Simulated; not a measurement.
## Single-point calculation of C24N (part 1 of 2)

C24N (slab, 25 atoms in the cell), computed with DFT, PBE, dispersion d3bj, plane waves, PAW, spin-polarised.

The structure derives from an entry of the Crystallography Open Database. Figures and captions count atoms from 1; the log counts them from 0 in places.

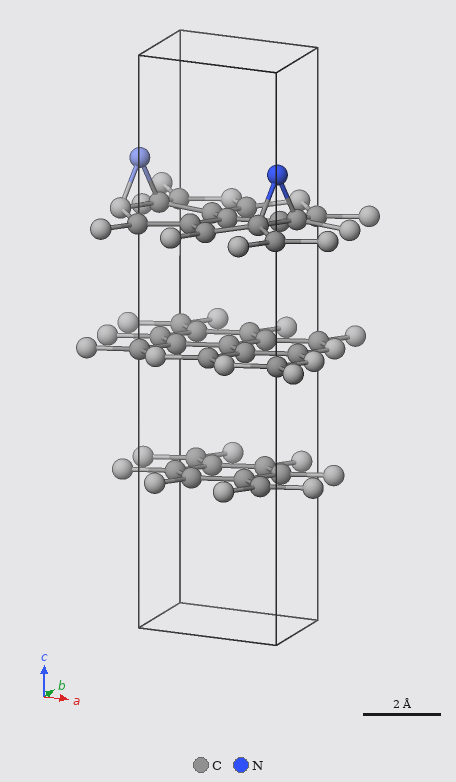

**Figure 1.** The input geometry (ball-and-stick view of the cell of the calculation, with the vacuum cut short, seen slightly off an axis; neighbours outside the cell are drawn fainter). An atom can appear more than once, as a periodic image. Near neighbours in the periodic cell (some may lie outside the picture): C has 3 C at 1.38 to 1.45 Å; C has 3 C at 1.45 to 1.50 Å and 1 N at 1.47 Å; N has 2 C at 1.47 Å.

### Input
```yaml
crystal:
  lattice:
    - [4.9300990165, 0.0, 0.0]
    - [-2.4650495082, 4.2695909914, 0.0]
    - [0.0, 0.0, 25.69871234]
  atoms:
    - { symbol: C, position: [0.8333333333, 0.6666666667, 0.3307558716] }
    - { symbol: C, position: [0.8333333333, 0.1666666667, 0.3307558716] }
    - { symbol: C, position: [0.3333333333, 0.6666666667, 0.3307558716] }
    - { symbol: C, position: [0.3333333333, 0.1666666667, 0.3307558716] }
    - { symbol: C, position: [0.6666666667, 0.3333333333, 0.330818521] }
    - { symbol: C, position: [0.6666666667, 0.8333333333, 0.330818521] }
    - { symbol: C, position: [0.1666666667, 0.3333333333, 0.330818521] }
    - { symbol: C, position: [0.1666666667, 0.8333333333, 0.330818521] }
    - { symbol: C, position: [0.1707728536, 0.8419789021, 0.461632432] }
    - { symbol: C, position: [0.1707993842, 0.3419976107, 0.4617320305] }
    - { symbol: C, position: [0.6707553559, 0.841944355, 0.461661155] }
    - { symbol: C, position: [0.6707647807, 0.3419972965, 0.4617335137] }
    - { symbol: C, position: [0.004142004, 0.5087172789, 0.4617867524] }
    - { symbol: C, position: [0.0041179987, 0.0086415126, 0.4617239623] }
    - { symbol: C, position: [0.5041231524, 0.5086803021, 0.4617033065] }
    - { symbol: C, position: [0.5040899385, 0.0086413429, 0.4617231681] }
    - { symbol: C, position: [0.4885731925, -0.0139129734, 0.5916822611] }
    - { symbol: C, position: [0.4954735039, 0.4919942921, 0.5931575621] }
    - { symbol: C, position: [-0.003499157, -0.0138959626, 0.5916912637] }
    - { symbol: C, position: [-0.0007187686, 0.4996387219, 0.6009146962] }
    - { symbol: C, position: [0.3343951777, 0.6619929831, 0.5916849551] }
    - { symbol: C, position: [0.327595963, 0.1562132846, 0.5931677798] }
    - { symbol: C, position: [0.8265671652, 0.6620183292, 0.5916691015] }
    - { symbol: C, position: [0.8237151845, 0.1484721414, 0.6008679684] }
    - { symbol: "N", position: [0.9114093053, 0.323956307, 0.6500306306], spin: 3.0 }
basis:
  ecutwfc: 420
kpoints:
  mp_grid: { grid: [6, 6, 1] }
hamiltonian:
  xc: pbe
  dispersion: d3bj
scf:
  occupations: { method: gaussian, width: 0.05 }
  convergence: { dr2_threshold: 1.0e-08 }
output:
  forces: true
  eigenvalues: true
magnetization:
  spin_polarized: true
efield:
  axis: 3
  dipole_correction: true
  ramp_width: 0.04
```

Launched with:
```bash
dft run input.yaml --threads 4 --pin off --max-ram 10240MiB --backend cpu --events-out ev --progress --plain --runs-dir out
```

### Output
```
Engine: dft, aarch64-unknown-linux-gnu
Pseudopotentials: kind: paw
Pseudopotential: C, paw, valence charge 4, recommended cutoff 420 eV (normal), C.paw
Pseudopotential: N, paw, valence charge 5, recommended cutoff 420 eV (normal), N.paw
Functional definition: PBE
  parameter kappa = 0.804
  parameter beta = 0.06672455060314922
  exchange = pbe_x(kappa = kappa, mu = beta*pi^2/3)
  correlation = pbe_c(beta = beta)
Crystal: 25 atoms, lattice volume = 540.945 Å³
Basis set: ecut = 420 eV, 10543 PW (Γ), exchange–correlation on 72×72×360 points (8 copies of the dense FFT grid, shifted against one another)
Bands: 77, of which v1, the nominal top of the filled ones, is band 51 counted from 1 (50 counted from 0)
Symmetry: 1 space group operations
k-points: 20 of 36 (time reversal used)
Non-local potential: C, projectors of the file, l = 0: 2, l = 1: 2, l = 2: 1
Non-local potential: N, projectors of the file, l = 0: 2, l = 1: 2, l = 2: 1
PAW form: soft (Blöchl's): semilocal exchange-correlation on the pseudo side does not see the compensation charge
PAW one-centre angular grid: C, 110 points (default); XC on 64 Gauss nodes
PAW one-centre angular grid: N, 110 points (default); XC on 64 Gauss nodes
Starting moments: Σ|m| = 3 μB on 1 of 25 sites
Initial wavefunctions: pseudopotential atomic-orbital guess
Functional: x = pbe(κ = 0.804, μ = 0.2195149727645171), c = pbe(β = 0.06672455060314922)
SCF iter   1: F=—  HF=-6415.948532 eV  |F-HF|=—  |Δ(HF+E_count)|=         —  Δρ=4.57e-2 (↑4.42e-2 ↓4.57e-2)  dr2=3.21e1  dr2_m=1.74e0  M=1.154 μB ∫|m|=1.476 μB  β_m=0.30  ethr=3.10e-3  p=0.000 e·Å  D=5.80e-8 V/Å  ΔV_dip=-0.00 eV  dr2_dipole=1.70e-2  V_vac-E_F(+/−)=8.25/8.25 eV  ⟨swp⟩=9.1  Hψ=17530  notcnv=0  defer=331
efield: sawtooth ramp at fractional position 0.9704 (placed from the atoms, in the widest stretch of the axis that holds none; the zero of the levels goes with the place), width 0.0400; the density the first Hamiltonian is built on has a dipole p = 0.000 e·Å; the dipole correction subtracts the counter field D = 5.80e-8 V/Å, which shifts the + side's vacuum level by -0.00 eV against the − side's; the planar-averaged density in the ramp window peaks in size at 2.3e-7 e/Å³
preconditioner: auto → LDOS  [metal: Δε(μ)=0.022 eV  Ē_g=16.242 eV  σ=0.050 eV  W_gap=0.24  n_scr=82 (ndim 8)  ℏωp=16.0 eV  f_vac=0.566  D(μ)=3.55/eV (n_scr^D=8)]
spin=Collinear: LDOS preconditioning applied to the charge; magnetization (m = ρ↑ − ρ↓) channel mixes plain (no charge-response kernel on spin).
SCF iter   2: F=—  HF=-6408.829927 eV  |F-HF|=—  |Δ(HF+E_count)|=    7.12e0  Δρ=3.12e-2 (↑2.91e-2 ↓3.12e-2)  dr2=1.28e1  dr2_m=1.15e0  M=0.935 μB ∫|m|=1.272 μB  β_m=0.30  ethr=3.10e-3  p=-0.076 e·Å  D=-2.54e-2 V/Å  ΔV_dip=0.65 eV  dr2_dipole=2.98e-2  V_vac-E_F(+/−)=7.55/6.90 eV  ⟨swp⟩=2.1  Hψ=5796  notcnv=0  defer=794  κ⁻¹=1.0e0(r=1)
preconditioner: auto → Resta (q_TF=auto, 2.063 Å⁻¹)  ε∞=2.0  [insulator: Δε(μ)=0.068 eV  Ē_g=15.960 eV  σ=0.050 eV  W_gap=0.64  n_scr=82 (ndim 8)  ℏωp=16.0 eV  f_vac=0.570  D(μ)=2.23/eV (n_scr^D=6)  ε∞_Penn≈2.0  vacuum switching on, ρ_ref=1.8e-2 e/Å³]
spin=Collinear: Resta preconditioning applied to the charge; magnetization (m = ρ↑ − ρ↓) channel mixes plain (no charge-response kernel on spin).
SCF iter   3: F=—  HF=-6404.864798 eV  |F-HF|=—  |Δ(HF+E_count)|=    3.97e0  Δρ=1.41e-2 (↑1.41e-2 ↓1.02e-2)  dr2=2.31e0  dr2_m=5.91e-1  M=1.120 μB ∫|m|=1.333 μB  β_m=0.30  ethr=3.10e-3  p=-0.425 e·Å  D=-1.42e-1 V/Å  ΔV_dip=3.65 eV  dr2_dipole=8.69e-1  V_vac-E_F(+/−)=6.94/3.29 eV  ⟨swp⟩=4.5  Hψ=6213  notcnv=0  defer=788  κ⁻¹=1.5e-1(r=2)
SCF iter   4: F=—  HF=-6404.761527 eV  |F-HF|=—  |Δ(HF+E_count)|=   1.03e-1  Δρ=1.02e-2 (↑1.02e-2 ↓9.63e-3)  dr2=3.75e-1  dr2_m=4.13e-1  M=0.980 μB ∫|m|=1.159 μB  β_m=0.30  ethr=2.28e-3  p=-0.278 e·Å  D=-9.28e-2 V/Å  ΔV_dip=2.39 eV  dr2_dipole=1.24e-1  V_vac-E_F(+/−)=6.47/4.09 eV  ⟨swp⟩=2.8  Hψ=3798  notcnv=0  defer=774  κ⁻¹=4.1e-3(r=3)
SCF iter   5: F=—  HF=-6404.993481 eV  |F-HF|=—  |Δ(HF+E_count)|=   2.32e-1  Δρ=8.92e-3 (↑7.47e-3 ↓8.92e-3)  dr2=4.40e-1  dr2_m=3.05e-1  M=0.742 μB ∫|m|=0.984 μB  β_m=0.30  ethr=3.71e-4  p=-0.138 e·Å  D=-4.62e-2 V/Å  ΔV_dip=1.19 eV  dr2_dipole=1.71e-1  V_vac-E_F(+/−)=6.04/4.85 eV  ⟨swp⟩=3.3  Hψ=4697  notcnv=0  defer=805  κ⁻¹=3.8e-3(r=4)
SCF iter   6: F=—  HF=-6405.068063 eV  |F-HF|=—  |Δ(HF+E_count)|=   7.46e-2  Δρ=6.73e-3 (↑5.53e-3 ↓6.73e-3)  dr2=2.39e-1  dr2_m=1.72e-1  M=0.769 μB ∫|m|=0.943 μB  β_m=0.30  ethr=3.71e-4  p=-0.176 e·Å  D=-5.87e-2 V/Å  ΔV_dip=1.51 eV  dr2_dipole=9.39e-2  V_vac-E_F(+/−)=6.18/4.67 eV  ⟨swp⟩=2.2  Hψ=2732  notcnv=0  defer=805  κ⁻¹=1.7e-4(r=5)
SCF iter   7: F=—  HF=-6405.147880 eV  |F-HF|=—  |Δ(HF+E_count)|=   7.98e-2  Δρ=4.79e-3 (↑4.79e-3 ↓3.28e-3)  dr2=3.94e-1  dr2_m=7.39e-2  M=0.889 μB ∫|m|=1.008 μB  β_m=0.30  ethr=2.37e-4  p=-0.293 e·Å  D=-9.80e-2 V/Å  ΔV_dip=2.52 eV  dr2_dipole=1.77e-1  V_vac-E_F(+/−)=6.34/3.83 eV  ⟨swp⟩=3.1  Hψ=4089  notcnv=0  defer=807  κ⁻¹=8.6e-5(r=6)
SCF iter   8: F=—  HF=-6405.128636 eV  |F-HF|=—  |Δ(HF+E_count)|=   1.92e-2  Δρ=3.52e-3 (↑3.52e-3 ↓3.30e-3)  dr2=2.66e-2  dr2_m=5.66e-2  M=0.825 μB ∫|m|=0.937 μB  β_m=0.30  ethr=2.37e-4  p=-0.233 e·Å  D=-7.80e-2 V/Å  ΔV_dip=2.00 eV  dr2_dipole=6.73e-3  V_vac-E_F(+/−)=6.25/4.24 eV  ⟨swp⟩=3.2  Hψ=3689  notcnv=0  defer=799  κ⁻¹=7.8e-5(r=7)
SCF iter   9: F=—  HF=-6405.143672 eV  |F-HF|=—  |Δ(HF+E_count)|=   1.50e-2  Δρ=2.75e-3 (↑2.70e-3 ↓2.75e-3)  dr2=9.63e-3  dr2_m=3.62e-2  M=0.794 μB ∫|m|=0.901 μB  β_m=1.20  ethr=2.63e-5  p=-0.228 e·Å  D=-7.64e-2 V/Å  ΔV_dip=1.96 eV  dr2_dipole=6.72e-4  V_vac-E_F(+/−)=6.24/4.28 eV  ⟨swp⟩=1.9  Hψ=3434  notcnv=0  defer=792
Mixer restart at iter 9: flushing history
spin-set hold released at iteration 9 (site moments contracting): the magnetisation degrees of freedom join the quasi-Newton model from the next iteration; the mixer history was flushed
SCF iter  10: F=—  HF=-6405.164268 eV  |F-HF|=—  |Δ(HF+E_count)|=   2.06e-2  Δρ=8.03e-4 (↑8.03e-4 ↓4.73e-4)  dr2=2.44e-2  dr2_m=1.06e-3  M=0.716 μB ∫|m|=0.820 μB  β_m=1.20  ethr=9.54e-6  p=-0.239 e·Å  D=-7.98e-2 V/Å  ΔV_dip=2.05 eV  dr2_dipole=9.05e-3  V_vac-E_F(+/−)=6.31/4.26 eV  ⟨swp⟩=2.9  Hψ=4768  notcnv=0  defer=793  κ⁻¹=1.0e0(r=1)
density mixer auto → broyden: no gap read (density of states about μ 0.26 of a free-electron gas's, 82 screened modes)
SCF iter  11: F=—  HF=-6405.170323 eV  |F-HF|=—  |Δ(HF+E_count)|=   6.05e-3  Δρ=7.50e-4 (↑4.88e-4 ↓7.50e-4)  dr2=8.85e-2  dr2_m=4.66e-4  M=0.715 μB ∫|m|=0.808 μB  β_m=1.20  ethr=9.54e-6  p=-0.218 e·Å  D=-7.29e-2 V/Å  ΔV_dip=1.87 eV  dr2_dipole=4.16e-2  V_vac-E_F(+/−)=6.25/4.38 eV  ⟨swp⟩=2.0  Hψ=3399  notcnv=0  defer=792  κ⁻¹=8.5e-2(r=2)
SCF iter  12: F=—  HF=-6405.166642 eV  |F-HF|=—  |Δ(HF+E_count)|=   3.68e-3  Δρ=3.00e-4 (↑3.00e-4 ↓2.52e-4)  dr2=2.96e-3  dr2_m=7.12e-5  M=0.686 μB ∫|m|=0.801 μB  β_m=1.20  ethr=9.54e-6  p=-0.234 e·Å  D=-7.82e-2 V/Å  ΔV_dip=2.01 eV  dr2_dipole=1.09e-3  V_vac-E_F(+/−)=6.30/4.29 eV  ⟨swp⟩=1.6  Hψ=3464  notcnv=0  defer=791  κ⁻¹=1.6e-3(r=3)
SCF iter  13: F=—  HF=-6405.168556 eV  |F-HF|=—  |Δ(HF+E_count)|=   1.91e-3  Δρ=1.88e-4 (↑1.88e-4 ↓1.75e-4)  dr2=2.05e-3  dr2_m=5.28e-6  M=0.672 μB ∫|m|=0.797 μB  β_m=1.20  ethr=2.93e-6  p=-0.238 e·Å  D=-7.96e-2 V/Å  ΔV_dip=2.05 eV  dr2_dipole=5.63e-4  V_vac-E_F(+/−)=6.32/4.27 eV  ⟨swp⟩=2.0  Hψ=3147  notcnv=0  defer=791  κ⁻¹=1.4e-3(r=4)
SCF iter  14: F=—  HF=-6405.169453 eV  |F-HF|=—  |Δ(HF+E_count)|=   8.97e-4  Δρ=1.20e-4 (↑9.70e-5 ↓1.20e-4)  dr2=6.71e-4  dr2_m=3.86e-6  M=0.668 μB ∫|m|=0.795 μB  β_m=1.20  ethr=2.03e-6  p=-0.238 e·Å  D=-7.97e-2 V/Å  ΔV_dip=2.05 eV  dr2_dipole=2.47e-4  V_vac-E_F(+/−)=6.32/4.28 eV  ⟨swp⟩=1.9  Hψ=3009  notcnv=0  defer=790  κ⁻¹=1.2e-4(r=5)
SCF iter  15: F=—  HF=-6405.170133 eV  |F-HF|=—  |Δ(HF+E_count)|=   6.79e-4  Δρ=5.35e-5 (↑4.03e-5 ↓5.35e-5)  dr2=4.29e-4  dr2_m=1.75e-6  M=0.668 μB ∫|m|=0.792 μB  β_m=1.20  ethr=6.64e-7  p=-0.237 e·Å  D=-7.92e-2 V/Å  ΔV_dip=2.04 eV  dr2_dipole=1.81e-4  V_vac-E_F(+/−)=6.32/4.28 eV  ⟨swp⟩=2.0  Hψ=4290  notcnv=0  defer=790  κ⁻¹=2.5e-5(r=6)
SCF iter  16: F=—  HF=-6405.170168 eV  |F-HF|=—  |Δ(HF+E_count)|=   3.54e-5  Δρ=1.78e-5 (↑1.78e-5 ↓1.78e-5)  dr2=2.12e-5  dr2_m=1.83e-7  M=0.666 μB ∫|m|=0.791 μB  β_m=1.20  ethr=4.25e-7  p=-0.238 e·Å  D=-7.96e-2 V/Å  ΔV_dip=2.05 eV  dr2_dipole=7.76e-6  V_vac-E_F(+/−)=6.32/4.28 eV  ⟨swp⟩=1.2  Hψ=2307  notcnv=0  defer=790  κ⁻¹=5.1e-6(r=7)
SCF iter  17: F=—  HF=-6405.170179 eV  |F-HF|=—  |Δ(HF+E_count)|=   1.04e-5  Δρ=8.83e-6 (↑8.83e-6 ↓8.58e-6)  dr2=8.42e-7  dr2_m=5.78e-8  M=0.666 μB ∫|m|=0.790 μB  β_m=1.20  ethr=2.10e-8  p=-0.238 e·Å  D=-7.95e-2 V/Å  ΔV_dip=2.04 eV  dr2_dipole=5.61e-8  V_vac-E_F(+/−)=6.32/4.28 eV  ⟨swp⟩=2.0  Hψ=3762  notcnv=0  defer=790  κ⁻¹=1.0e-6(r=8)
SCF iter  18: F=—  HF=-6405.170024 eV  |F-HF|=—  |Δ(HF+E_count)|=   1.54e-4  Δρ=6.78e-6 (↑5.21e-6 ↓6.78e-6)  dr2=5.84e-6  dr2_m=2.72e-8  M=0.666 μB ∫|m|=0.790 μB  β_m=1.20  ethr=8.33e-10  p=-0.238 e·Å  D=-7.95e-2 V/Å  ΔV_dip=2.04 eV  dr2_dipole=2.36e-6  V_vac-E_F(+/−)=6.32/4.28 eV  ⟨swp⟩=2.0  Hψ=4311  notcnv=0  defer=790  κ⁻¹=3.7e-7(r=8)
SCF iter  19: F=—  HF=-6405.170024 eV  |F-HF|=—  |Δ(HF+E_count)|=   2.82e-7  Δρ=1.92e-6 (↑1.60e-6 ↓1.92e-6)  dr2=7.84e-8  dr2_m=4.41e-9  M=0.666 μB ∫|m|=0.790 μB  β_m=1.20  ethr=8.33e-10  p=-0.238 e·Å  D=-7.95e-2 V/Å  ΔV_dip=2.04 eV  dr2_dipole=2.09e-8  V_vac-E_F(+/−)=6.32/4.28 eV  ⟨swp⟩=2.0  Hψ=2994  notcnv=0  defer=790  κ⁻¹=3.0e-7(r=8)
SCF iter  20: F=—  HF=-6405.170024 eV  |F-HF|=—  |Δ(HF+E_count)|=   4.88e-8  Δρ=1.01e-6 (↑7.69e-7 ↓1.01e-6)  dr2=7.40e-8  dr2_m=4.63e-10  M=0.666 μB ∫|m|=0.790 μB  β_m=1.20  ethr=7.76e-11  p=-0.238 e·Å  D=-7.95e-2 V/Å  ΔV_dip=2.04 eV  dr2_dipole=2.50e-8  V_vac-E_F(+/−)=6.32/4.28 eV  ⟨swp⟩=2.0  Hψ=4231  notcnv=0  defer=790  κ⁻¹=3.1e-7(r=8)
SCF iter  21: F=-6405.170024 eV  HF=-6405.170024 eV  |F-HF|=6.08e-9  |Δ(HF+E_count)|=   2.20e-8  Δρ=2.35e-7 (↑2.35e-7 ↓2.31e-7)  dr2=7.67e-10  dr2_m=1.13e-11  M=0.666 μB ∫|m|=0.790 μB  ethr=9.90e-12  p=-0.238 e·Å  D=-7.95e-2 V/Å  ΔV_dip=2.04 eV  dr2_dipole=4.70e-11  V_vac-E_F(+/−)=6.32/4.28 eV  ⟨swp⟩=29.1  Hψ=30813  notcnv=0
SCF 1 converged in 21 iterations: F = -6405.170024 eV  dr2 = 7.67e-10
  greatest PAW one-centre occupation: 0.840 electrons in one spin orbital (limit 2), on the N atom at site 24 (counted from 0), in its partial waves of l = 0
```

The run behind this (25 atoms in its input) took 71 s (wall time) on 4 threads of Arm Neoverse V2, with a peak memory of 1.9 GiB. The host was shared, so the time is rough. The program was a development build.
